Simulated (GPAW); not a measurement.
## LiF (Fm-3m): refractive index against wavelength

The refractive index of LiF (Fm-3m) below the direct gap (9.06 eV on the mesh) is read from one computed spectrum, n = √(Re ε).

Symmetry: Fm-3m, No. 225, cubic system. The conventional cell has a = 4.028 Å, b = 4.028 Å, c = 4.028 Å, α = 90.00°, β = 90.00°, γ = 90.00°. Around F on site b lie 6 Li at 2.01 Å. Li on site a has 6 F at 2.01 Å as nearest neighbours.

Method: GPAW 26.7.0, PBE, RPA, k-mesh 15×15×15, local fields up to 50 eV, Lorentzian half width 0.15 eV.

Launch of the response step: `OMP_NUM_THREADS=1 python df.py`. The run took 14 s, its band step included, on 1 thread of Intel(R) Xeon(R) Platinum 8488C (Sapphire Rapids) (shared host).

```tsv
wavelength (nm)	photon energy E (eV)	n
532	2.331	1.3969
450	2.755	1.4005
405	3.061	?
365	3.397	1.4072
308	4.025	1.4157
266	4.661	1.4264
248	4.999	1.4332
```

In the single-oscillator model n² − 1 = E₀E_d/(E₀² − E²), so 1/(n² − 1) = E₀/E_d − E²/(E₀E_d) is linear in E².

Working, on the rows shown:

| x = E² (eV²) | y = 1/(n² − 1) |
| --- | --- |
| 5.43137 | 1.05116 |
| 7.59115 | 1.04015 |
| 11.5384 | 1.02019 |
| 16.2043 | 0.995811 |
| 21.7255 | 0.966541 |
| 24.9936 | 0.948711 |

Means: x̄ = 14.581, ȳ = 1.0038. Σ(x − x̄)(y − ȳ) = -1.59, Σ(x − x̄)² = 303.9. Slope = -1.59 / 303.9 = -0.005232; intercept = ȳ − slope · x̄ = 1.08. Turned back into n, the line misses the rows shown by at most 0.00022.

Problem. Fill in the last column of the withheld row.

Solution. At x = 9.3718 the line gives y = 1.031, that is 1.4035. The run gave 1.4035, so the interpolation holds to the digits printed.

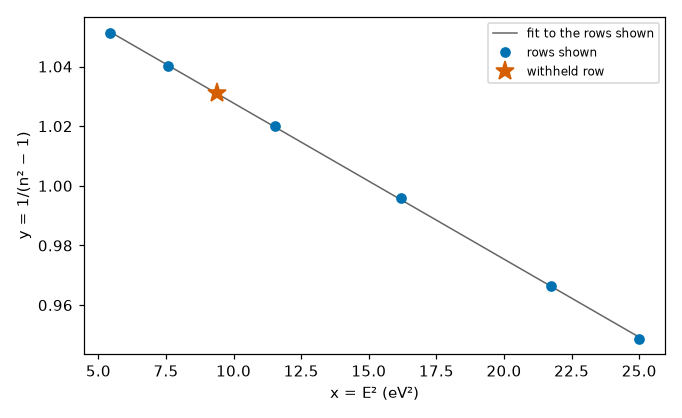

Refitted with all rows, the slope is -0.005233 and the intercept 1.0801. These give E₀ = √(intercept/−slope) = 14.37 eV and E_d = E₀/intercept = 13.3 eV; E₀ is 1.6 times the direct gap. The electronic limit at long wavelengths, without lattice vibrations, is n = √(1 + 1/intercept) = 1.388. Excitons are left out; PBE gaps are as a rule too small. The values come from a sum over the points of one k-mesh and carry its error, which grows as the direct gap shrinks. This version of GPAW has incomplete matrix elements in the optical limit, which can lower ε − 1 by up to a tenth where first-row anions or d states rule. The local-field cutoff holds few shells of reciprocal vectors for this small cell, so ε∞ can read a few per cent high.

[Logs are printed without paths, hosts, clocks, repeated set-up lines and the standing remarks that a program may print on its own settings, such as how far it seeks lower states.]
